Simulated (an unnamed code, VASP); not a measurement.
# HfS2 in two plane-wave programs, part 2 of 2

One calculation is typed for both programs; each brings its own data sets and cutoff. How far apart do they land?

VASP 6.6.1 and the unnamed code.

So far: The structure; VASP: band structure, HSE06, spin-orbit coupling.

## Step 3: unnamed code: band structure, HSE06, spin-orbit coupling

Level of this step: the unnamed code beside VASP: Kohn-Sham DFT, plane waves, HSE06, spin-orbit coupling (unnamed code).

The unnamed code runs on its fully relativistic PAW (standard-fr) files.

The same cell, functional, mesh and smearing now go to the unnamed code, which takes its cutoff from its data sets.

input.yaml

```yaml
crystal:
  lattice:
    - [3.63966418, 0.0, 0.0]
    - [-1.81983209, 3.1520416411, 0.0]
    - [0.0, 0.0, 6.05556247]
  atoms:
    - { symbol: Hf, position: [0.0, 0.0, 0.0] }
    - { symbol: S, position: [0.66666667, 0.33333333, 0.76395205] }
    - { symbol: S, position: [0.33333333, 0.66666667, 0.23604795] }
hamiltonian:
  xc: { exchange: pbe, correlation: pbe, exx: { coeff: 0.25, omega: 0.2 } }
  pseudopotentials: { kind: paw_fr }
magnetization:
  noncollinear: true
  spin_orbit: true
kpoints:
  mp_grid: { grid: [4, 4, 3] }
  band_path:
    path:
      - [0.0, 0.0, 0.0]
      - [0.4, 0.0, 0.0]
      - [0.4, 0.2, 0.0]
      - [0.2, 0.2, 0.0]
      - [0.0, 0.0, 0.1]
      - [0.0, 0.0, 0.5]
      - [0.4, 0.0, 0.5]
      - [0.5, 0.0, 0.5]
      - [0.4, 0.2, 0.5]
      - [0.2, 0.2, 0.5]
      - [0.5, 0.0, 0.4]
      - [0.33333, 0.33333, 0.0]
      - [0.33333, 0.33333, 0.5]
    npoints: 1
scf:
  occupations: { method: gaussian, width: 0.02 }
  n_extra_bands: 14
output:
  forces: true
  stress: true
  eigenvalues: true
```

Launch:

```console
> dft run input.yaml --threads 4 --pin off --max-ram 9216MiB --backend cpu --events-out ev --progress --plain --runs-dir out
```

Numbers of over 12 decimals in the logs are rounded to 6 here.

Output:

```text
Warning: output.stress: scf.convergence.dr2_threshold = 1e-7 eV (the SCF's general default) is looser than the 3e-10 eV advised for a printed stress (1e-10 eV for each atom of the cell: 3). What an SCF threshold leaves in a stress goes as its square root, and in the free energy as the threshold itself, and one threshold admits the most on a small cell: [figures from the program's tests cut] Set scf.convergence.dr2_threshold to 3e-10 eV or tighter. The threshold is an SCF's pass mark: one that does not reach it within its budget of iterations ends unconverged, or closes short of it on a stop that the run arms, and scf.convergence.dr2_threshold's page says what that costs each kind of run
Warning: output.stress: scf.exx.energy_threshold = 1e-6 eV is looser than the 3e-8 eV advised for a stress under a hybrid functional (1e-8 eV for each atom of the cell: 3). Every SCF of the exchange loop can meet its threshold on dr2 while the loop round them stops early: no threshold on dr2 bounds what that leaves in the stress. Set scf.exx.energy_threshold to 3e-8 eV or tighter. The threshold is the loop's pass mark: a loop that does not reach it within its budget of cycles ends unconverged, and scf.exx.energy_threshold's page has the law
scf.n_extra_bands = 14 over 38 filled bands (N_el = 38.0): the run solves 52 bands
Engine: dft, x86_64-unknown-linux-gnu
Pseudopotentials: kind: paw_fr
Pseudopotential: Hf, paw_fr, valence charge 26, recommended cutoff 420 eV (normal), Hf.paw#standard-fr
Pseudopotential: S, paw_fr, valence charge 6, recommended cutoff 420 eV (normal), S.paw#standard-fr
Functional definition: unnamed
  parameter a_1 = 0.25
  parameter omega_1 = 0.2/angstrom
  exchange = pbe_x + (-a_1)*pbe_x_sr(omega_1) + a_1*exact_x_sr(omega_1)
  correlation = pbe_c
non-collinear run that drives no moment, with spin-orbit: no starting moment large enough to seed its density (crystal.atoms[].spin), no starting occupations that ask for one, no magnetisation constraint and no magnetic field, so the semilocal B_xc is pinned to zero
Crystal: 3 atoms, lattice volume = 69.472 Å³
Basis set: ecut = 420 eV, 1317 PW (Γ), exchange–correlation on 50×50×90 points (8 copies of the dense FFT grid, shifted against one another)
Bands: 52, of which v1, the nominal top of the filled ones, is band 38 counted from 1 (37 counted from 0)
Symmetry: 12 space group operations + 12 with time reversal
Magnetic group: BNS 164.86 (UNI 1316), of the structure as read, at distance tolerance 4.1e-5 Å
k-points: 9 of 48
Projection manifold: j_resolved (fully-relativistic pseudo-atomic orbitals)
Non-local potential: Hf, projectors of the file, l = 0: 3, l = 1: 4, l = 2: 4, l = 3: 6
Non-local potential: S, projectors of the file, l = 0: 2, l = 1: 4, l = 2: 4
PAW form: soft (Blöchl's): semilocal exchange-correlation on the pseudo side does not see the compensation charge
PAW frozen core: Hf, regenerated for the run's functional, and the local potential with it (the file was generated under x = pbe(κ = 0.804, μ = 0.219515), c = pbe(β = 0.066725))
PAW frozen core: S, regenerated for the run's functional, and the local potential with it (the file was generated under x = pbe(κ = 0.804, μ = 0.219515), c = pbe(β = 0.066725))
PAW one-centre angular grid: Hf, 590 points (default); XC on 160 Gauss nodes
PAW one-centre angular grid: S, 110 points (default); XC on 64 Gauss nodes
Initial density: superposition of atomic densities (chi_scale 0.1, normalization cell, long waves kept (reshape's long-wave potential 0.09 eV rms))
Initial wavefunctions: pseudopotential atomic-orbital guess
Functional: x = pbe(κ = 0.804, μ = 0.219515), c = pbe(β = 0.066725), warm-up for x = pbe(κ = 0.804, μ = 0.219515) + 0.25 (exact − pbe) at short range (hse, ω = 0.2 Å⁻¹), c = pbe(β = 0.066725)
SCF iter   1: F=—  HF=-17550.195932 eV  |F-HF|=—  |Δ(HF+E_count)|=         —  Δρ=5.68e-2  dr2=6.92e0  dr2_m=0.00e0 (ungated)  ethr=1.00e-1  |M|=0.00e0 ∫|m|=0.00e0 μB  |m|>n=0.0e0 m-floor=0.0e0 τ_xc=0.0e0  β_m=0.30  ⟨swp⟩=5.1  Hψ=1603  notcnv=0
preconditioner: auto → none  [insulator: Δε(μ)=0.753 eV  Ē_g=13.869 eV  σ=0.020 eV  W_gap=1.00  n_scr=22 (ndim 8)  ℏωp=24.4 eV  f_vac=0.056  D(μ)=0.00/eV (n_scr^D=0)]
SCF iter   2: F=—  HF=-17548.905943 eV  |F-HF|=—  |Δ(HF+E_count)|=    1.29e0  Δρ=2.90e-2  dr2=8.47e-1  dr2_m=0.00e0 (ungated)  ethr=1.82e-2  |M|=0.00e0 ∫|m|=0.00e0 μB  |m|>n=0.0e0 m-floor=0.0e0 τ_xc=0.0e0  β_m=0.28  ⟨swp⟩=4.2  Hψ=1243  notcnv=0
SCF iter   3: F=—  HF=-17548.751087 eV  |F-HF|=—  |Δ(HF+E_count)|=   1.55e-1  Δρ=1.85e-2  dr2=1.46e-1  dr2_m=0.00e0 (ungated)  ethr=2.23e-3  |M|=0.00e0 ∫|m|=0.00e0 μB  |m|>n=0.0e0 m-floor=0.0e0 τ_xc=0.0e0  β_m=0.47  ⟨swp⟩=3.3  Hψ=1089  notcnv=0  defer=2
iter 4 solved again at ethr=2.90e-5 eV; its pass at ethr=3.84e-4 eV (dr2=1.10e-2 eV) is discarded
SCF iter   4: F=—  HF=-17548.747767 eV  |F-HF|=—  |Δ(HF+E_count)|=   3.32e-3  Δρ=4.99e-3  dr2=1.10e-2  dr2_m=0.00e0 (ungated)  ethr=2.90e-5  |M|=0.00e0 ∫|m|=0.00e0 μB  |m|>n=0.0e0 m-floor=0.0e0 τ_xc=0.0e0  β_m=0.57  ⟨swp⟩=3.7  Hψ=2130  notcnv=0  defer=6
[...]
Frozen-core exchange: fock
SCF iter   1: F=—  HF=-17533.721211 eV  |F-HF|=—  |Δ(HF+E_count)|=         —  Δρ=8.85e-5  dr2=7.55e-6  dr2_m=0.00e0 (ungated)  ethr=1.47e-5  |M|=0.00e0 ∫|m|=0.00e0 μB  |m|>n=0.0e0 m-floor=0.0e0 τ_xc=0.0e0  β_m=0.30  ⟨swp⟩=2.3  Hψ=942  notcnv=0
preconditioner: auto → none  [insulator: Δε(μ)=2.045 eV  Ē_g=16.043 eV  σ=0.020 eV  W_gap=1.00  n_scr=22 (ndim 8)  ℏωp=24.4 eV  f_vac=0.110  D(μ)=0.00/eV (n_scr^D=0)]
SCF iter   2: F=—  HF=-17533.721211 eV  |F-HF|=—  |Δ(HF+E_count)|=   7.40e-7  Δρ=4.43e-5  dr2=1.02e-6  dr2_m=0.00e0 (ungated)  ethr=1.92e-8  |M|=0.00e0 ∫|m|=0.00e0 μB  |m|>n=0.0e0 m-floor=0.0e0 τ_xc=0.0e0  β_m=0.62  ⟨swp⟩=4.0  Hψ=996  notcnv=0
SCF iter   3: F=—  HF=-17533.721210 eV  |F-HF|=—  |Δ(HF+E_count)|=   1.16e-7  Δρ=1.30e-5  dr2=5.01e-7  dr2_m=0.00e0 (ungated)  ethr=1.98e-9  |M|=0.00e0 ∫|m|=0.00e0 μB  |m|>n=0.0e0 m-floor=0.0e0 τ_xc=0.0e0  β_m=0.55  ⟨swp⟩=3.2  Hψ=1062  notcnv=0
SCF iter   4: F=—  HF=-17533.721211 eV  |F-HF|=—  |Δ(HF+E_count)|=   1.02e-6  Δρ=5.55e-6  dr2=2.57e-8  dr2_m=0.00e0 (ungated)  ethr=9.08e-10  |M|=0.00e0 ∫|m|=0.00e0 μB  |m|>n=0.0e0 m-floor=0.0e0 τ_xc=0.0e0  β_m=0.55  ⟨swp⟩=4.1  Hψ=1209  notcnv=0
SCF iter   5: F=—  HF=-17533.721212 eV  |F-HF|=—  |Δ(HF+E_count)|=   3.53e-8  Δρ=3.18e-6  dr2=1.31e-8  dr2_m=0.00e0 (ungated)  ethr=4.74e-11  |M|=0.00e0 ∫|m|=0.00e0 μB  |m|>n=0.0e0 m-floor=0.0e0 τ_xc=0.0e0  β_m=0.55  ⟨swp⟩=4.4  Hψ=1249  notcnv=0  defer=2
SCF iter   6: F=-17533.721212 eV  HF=-17533.721212 eV  |F-HF|=3.13e-10  |Δ(HF+E_count)|=   3.50e-9  Δρ=8.78e-7  dr2=5.37e-10  dr2_m=0.00e0 (ungated)  ethr=3.14e-11  |M|=0.00e0 ∫|m|=0.00e0 μB  |m|>n=0.0e0 m-floor=0.0e0 τ_xc=0.0e0  ⟨swp⟩=2.8  Hψ=840  notcnv=0
SCF 3 converged in 6 iterations: F = -17533.721212 eV  dr2 = 5.37e-10
  Residual-converged pass: ⟨swp⟩=3.3  Hψ=1116  notcnv=0  max |occ|·‖R‖ = 5.3e-7 eV (tolerance 5.4e-7 eV)  dr2=5.11e-10  dr2_m=0.00e0 (ungated)  dr2_onsite=3.27e-11  max |Δocc| = 0.0e0
hybrid outer 2: dexx = +1.414e-6 eV, tail = 9.08e-8 eV, Δε = 5.84e-3 eV (about 2.34e-4 eV left of the loop's levels), ΔF = 9.81e-3 eV/Å (tail 1.87e-3)
Projection manifold: j_resolved (fully-relativistic pseudo-atomic orbitals)
Exchange kernel: α = 0.2500, screened, ω = 0.2000 Å⁻¹, Wigner–Seitz truncation, v(0) = 1100.5099 eV·Å³, q-mesh 4×4×3, nearest image of the exchange supercell L = 14.56 Å, pair-density grid 18×18×27, without the augmentation charges, whose exchange is taken in its separable form by FFT convolution over the k-point mesh (sized by the pseudopotential files, 24×24×45 at the most), smooth part of the exact exchange by density-matrix convolution
Frozen-core exchange: fock
SCF iter   1: F=—  HF=-17533.721212 eV  |F-HF|=—  |Δ(HF+E_count)|=         —  Δρ=2.55e-6  dr2=2.61e-9  dr2_m=0.00e0 (ungated)  ethr=1.19e-9  |M|=0.00e0 ∫|m|=0.00e0 μB  |m|>n=0.0e0 m-floor=0.0e0 τ_xc=0.0e0  β_m=0.30  ⟨swp⟩=5.7  Hψ=1122  notcnv=0
preconditioner: auto → none  [insulator: Δε(μ)=2.046 eV  Ē_g=16.043 eV  σ=0.020 eV  W_gap=1.00  n_scr=22 (ndim 8)  ℏωp=24.4 eV  f_vac=0.111  D(μ)=0.00/eV (n_scr^D=0)]
SCF iter   2: F=-17533.721212 eV  HF=-17533.721212 eV  |F-HF|=3.64e-11  |Δ(HF+E_count)|=  1.96e-10  Δρ=6.29e-7  dr2=2.71e-10  dr2_m=0.00e0 (ungated)  ethr=3.74e-12  |M|=0.00e0 ∫|m|=0.00e0 μB  |m|>n=0.0e0 m-floor=0.0e0 τ_xc=0.0e0  ⟨swp⟩=4.0  Hψ=1267  notcnv=0
SCF 4 converged in 2 iterations: F = -17533.721212 eV  dr2 = 2.71e-10
  Residual-converged pass: ⟨swp⟩=2.0  Hψ=716  notcnv=0  max |occ|·‖R‖ = 8.4e-7 eV (tolerance 1.0e-6 eV)  dr2=2.72e-10  dr2_m=0.00e0 (ungated)  dr2_onsite=6.34e-11  max |Δocc| = 0.0e0
hybrid outer 3: dexx = +9.612e-10 eV, tail = 8.65e-10 eV, Δε = 1.49e-4 eV (about 2.68e-5 eV left of the loop's levels), ΔF = 1.50e-4 eV/Å (tail 1.65e-4)
NSCF: frozen V_eff on 13 k-points
hybrid SCF converged: 3 outer / 15 inner (+7 warm-up), last move |dexx| = 9.61e-10 eV, tail = 8.65e-10 eV
Magnetization: |M| = 0.0000 μB,  M = (+0.0000, +0.0000, +0.0000) μB
Absolute magnetization: 0.0000 μB (∫|m|)
  site 0: m = (+0.0000, +0.0000, +0.0000) μB, |m| = 0.0000 μB  (R = 1.05 Å)
  site 1: m = (+0.0000, +0.0000, +0.0000) μB, |m| = 0.0000 μB  (R = 1.05 Å)
  site 2: m = (+0.0000, +0.0000, +0.0000) μB, |m| = 0.0000 μB  (R = 1.05 Å)
Free energy (F): -17533.721212 eV
Frozen-core exchange: fock
Harris-Foulkes:  -17533.721212 eV  (|F-HF|=3.64e-11)
Internal energy: -17533.721212 eV  (E = F + TS)
E sigma→0 (E₀):  -17533.721212 eV
Fermi energy:    8.931834 eV
--- Per-component energies (eV) ---
  E_band       = -322.429790
  E_kinetic    = 630.151200
  E_local      = -8452.094356  (includes V_loc(G=0)·N_el)
  E_nonlocal   = -1203.464846
  E_hartree    = 3896.997820
  E_xc         = -391.353146
  E_vxc        = -349.266821  (∫ρ·V_xc dr)
  E_exx        = -138.346441  (= α·E_x^exact, valence–valence)
  E_paw        = -8080.328184  (= ΣΔE_a)
  E_vpaw       = 1534.942376  (= ΣTr[D̂ρ^β])
  E_aug_tail   = 0.000002  (compensation charges beyond the density's cutoff)
  E_ewald      = -3796.304433
  E_core_change = 1.021172  (= ΣΔE_core)
  E_smearing   = -0.000000  (= −TS)
  E_closure    = 0.000000  (closes the sum)
  Σ components = -17533.721212   (vs F -17533.721212, Δ=0.00e0)
--- Forces (eV/Å), atoms counted from 1 ---
  atom   1  Hf    -0.00000000     0.00000000    -0.00000000
  atom   2  S      0.00000000     0.00000000    -0.02498202
  atom   3  S     -0.00000000    -0.00000000     0.02498202
  max |Σ_I F_I| component: 6.94e-18 eV/Å
--- Stress (GPa, compression-positive) ---
        1.213909       0.000000       0.000000
        0.000000       1.213909       0.000000
        0.000000       0.000000       1.078231
  P = ⅓ Tr σ = 1.1687 GPa (11.687 kbar)
--- Band table (eV; the first three rows and the last of 9) ---
  k-point 0: bands = [... 34 lower, 7.8717, 7.8717, 7.9092, 7.9092, 10.8262, 10.8262, 10.8738, 10.8738, ... 10 higher]
  k-point 1: bands = [... 34 lower, 7.6714, 7.6714, 7.8363, 7.8363, 10.8143, 10.8143, 10.8475, 10.8475, ... 10 higher]
  k-point 2: bands = [... 34 lower, 6.7962, 6.7962, 7.4775, 7.4775, 10.4851, 10.4851, 12.1886, 12.1886, ... 10 higher]
  k-point 8: bands = [... 34 lower, 5.6937, 5.6937, 6.5032, 6.5032, 11.4426, 11.4426, 11.8802, 11.8802, ... 10 higher]
```

Elapsed: 2.7 min, on 4 threads of Intel Xeon Platinum 8375C at 2.90GHz (Ice Lake), shared host; peak memory 1.6 GiB.

The column dr2 measures how far the density is from self-consistency, as an energy; F and HF (Harris–Foulkes) agree once it is small.

## Step 4: Comparison

Known differences besides the PAW data sets themselves: spin-orbit coupling enters by fully relativistic files in the unnamed code and inside the spheres in VASP; exact exchange at q = 0 is treated differently, which shows on coarse meshes; VASP keeps PBE cores, the unnamed code makes them for the functional; the data sets hold 38 valence electrons in the unnamed code (fully relativistic PAW (standard-fr) files) and 22 in VASP; the cutoff is 420 eV in the unnamed code and 400 eV in VASP; VASP takes a coarser grid for exact exchange (PRECFOCK = Fast). Total energies have different zeros and are not compared.

Both answers:

```csv
quantity,unnamed code,VASP,difference
gap over the path points (eV),1.999,1.957,+0.043
```

Forces (eV/Å; atoms numbered as in POSCAR):

```csv
atom,"unnamed code x, y, z","VASP x, y, z"
Hf1,"0.000, 0.000, 0.000","0.000, 0.000, 0.000"
S2,"0.000, 0.000, -0.025","0.000, 0.000, 0.104"
S3,"0.000, 0.000, 0.025","0.000, 0.000, -0.104"
```

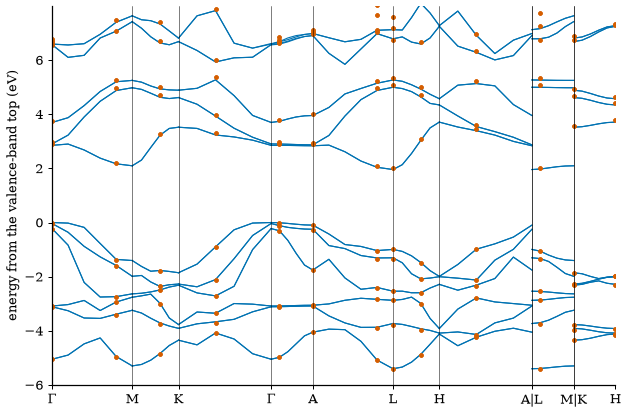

Bands from VASP (lines) and levels from the unnamed code (dots). Dots without a line are higher empty bands that the VASP plot leaves out.

Levels at points of the path, from each program's valence-band top (eV; 8 filled, then empty):

```csv
k (reciprocal lattice),unnamed code,VASP
0.000 0.000 0.000,-3.09 -3.09 -0.24 -0.24 -0.04 -0.04 0.00 0.00 2.92 2.92 2.96 2.96 3.76 3.76,-3.08 -3.08 -0.22 -0.22 -0.04 -0.04 0.00 0.00 2.85 2.85 2.90 2.90 3.70 3.70
0.400 0.000 0.000,-2.94 -2.94 -2.74 -2.74 -1.60 -1.60 -1.37 -1.37 2.21 2.21 4.97 4.97 5.28 5.28,-2.94 -2.94 -2.74 -2.74 -1.59 -1.59 -1.36 -1.36 2.17 2.17 4.88 4.88 5.20 5.20
0.400 0.200 0.000,-3.01 -3.01 -2.50 -2.50 -2.35 -2.35 -1.79 -1.79 3.27 3.27 4.70 4.70 5.00 5.00,-2.98 -2.98 -2.49 -2.49 -2.36 -2.36 -1.77 -1.77 3.23 3.23 4.63 4.63 4.94 4.94
0.200 0.200 0.000,-3.35 -3.35 -2.73 -2.73 -2.11 -2.11 -0.90 -0.90 3.29 3.29 3.98 3.98 5.36 5.36,-3.35 -3.35 -2.71 -2.71 -2.11 -2.11 -0.90 -0.90 3.23 3.23 3.93 3.93 5.27 5.27
0.000 0.000 0.100,-3.09 -3.09 -0.31 -0.31 -0.12 -0.12 -0.01 -0.01 2.92 2.92 2.96 2.96 3.81 3.81,-3.08 -3.08 -0.31 -0.31 -0.12 -0.12 -0.01 -0.01 2.85 2.85 2.90 2.90 3.74 3.74
0.000 0.000 0.500,-3.06 -3.06 -1.76 -1.76 -0.26 -0.26 -0.10 -0.10 2.90 2.90 2.93 2.93 4.02 4.02,-3.06 -3.06 -1.75 -1.75 -0.25 -0.25 -0.10 -0.10 2.83 2.83 2.87 2.87 3.95 3.95
0.400 0.000 0.500,-2.84 -2.84 -2.40 -2.40 -1.33 -1.33 -1.03 -1.03 2.08 2.08 4.97 4.97 5.22 5.22,-2.84 -2.84 -2.40 -2.40 -1.31 -1.31 -1.04 -1.04 2.04 2.04 4.88 4.88 5.14 5.14
0.500 0.000 0.500,-2.88 -2.88 -2.53 -2.53 -1.33 -1.33 -0.99 -0.99 2.00 2.00 5.10 5.10 5.35 5.35,-2.88 -2.88 -2.54 -2.54 -1.30 -1.30 -0.99 -0.99 1.96 1.96 5.00 5.00 5.27 5.27
0.400 0.200 0.500,-3.01 -3.01 -2.60 -2.60 -2.07 -2.07 -1.48 -1.48 3.08 3.08 4.72 4.72 5.00 5.00,-2.99 -2.99 -2.59 -2.59 -2.08 -2.08 -1.48 -1.48 3.04 3.04 4.64 4.64 4.93 4.93
0.200 0.200 0.500,-2.79 -2.79 -2.34 -2.34 -2.12 -2.12 -0.99 -0.99 3.45 3.45 3.59 3.59 5.22 5.22,-2.79 -2.79 -2.31 -2.31 -2.12 -2.12 -0.99 -0.99 3.39 3.39 3.54 3.54 5.13 5.13
```

The forces differ by 61 meV/Å r.m.s., which is 124.1 % of the r.m.s. force of 0.05 eV/Å (both taken over all components). Among the levels compared (up to four filled and three empty ones at each point), filled levels agree within 30 meV and empty ones within 100 meV.

## Step 5: Looking for the cause

The difference is large enough to ask for its cause, so further runs change the set-up of one program at a time, as the table lists.

```csv
run,r.m.s. force difference (meV/Å)
as above,61
"cores kept as stored, as VASP does",58
The unnamed code's larger PAW set (cutoff 620 eV),62
norm-conserving potentials (cutoff 789 eV),82
```

Wall times of the further runs, in the table's order: the unnamed code 2.6 min, the unnamed code 11 min and the unnamed code 1.8 min, on 4 threads of Intel Xeon Platinum 8375C at 2.90GHz (Ice Lake), shared host.

## Step 6: Results

```
r.m.s. force difference (band structure, HSE06, spin-orbit coupling)                : 61 meV/Å
difference in gap over the path points (band structure, HSE06, spin-orbit coupling) : 0.043 eV
```

**Reading.** The r.m.s. force difference is 61 meV/Å (band structure, HSE06, spin-orbit coupling), beyond the 12 meV/Å picked in this series as the mark of a large difference. For band structure, HSE06, spin-orbit coupling: no further run halves the r.m.s. force difference; only the unnamed code's side was varied. Differences of this kind measure data sets and numerical settings, not the functional's error against experiment.

[Lines on the potential files, build, host, timing and source positions are cut from VASP's logs without a mark.]

[Logs are printed without paths, hosts, clocks, repeated set-up lines and the standing remarks that a program may print on its own settings, such as how far it seeks lower states.]

[Hosts, paths, dates, database ids (printed as entryN), source tags and the programs' standing remarks are cut or masked in the printed files.]
